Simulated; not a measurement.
# Energy along a hop: V_Ga in AlGaN₂

A Ga vacancy in AlGaN₂ (P3m1), in a supercell of 128 atoms with charge −3. A path for a Ga atom between two relaxed sites was found by the nudged elastic band method with three images, the highest of which climbs to the saddle (PBEsol). Points are images; the line only guides the eye.

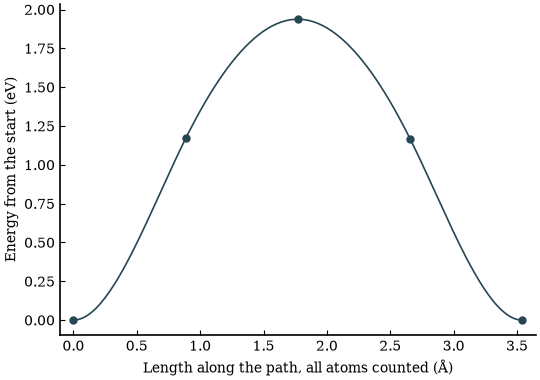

The barrier is 1.94 eV, the same both ways to within 0.01 eV. At the highest image the moving Ga atom is 1.80 Å from its nearest neighbour, an N atom, against 1.84 Å at the start. With an assumed attempt frequency of 10¹³ per second, that means practically no hops at 500 K. No image-charge correction is applied; it largely cancels along a path at fixed charge. The host's structure is taken as given; whether AlGaN₂ has it at room conditions isn't tested.

Values given without a source come from calculations.

The run (nudged elastic band, PBEsol, Al32Ga31N64, 127 atoms, charge -3, k-mesh 1×1×1, cutoff 420 eV) took 16 s on 1 × NVIDIA GB200 (shared by up to 2 runs) with 32 threads of Arm Neoverse V2, shared host.
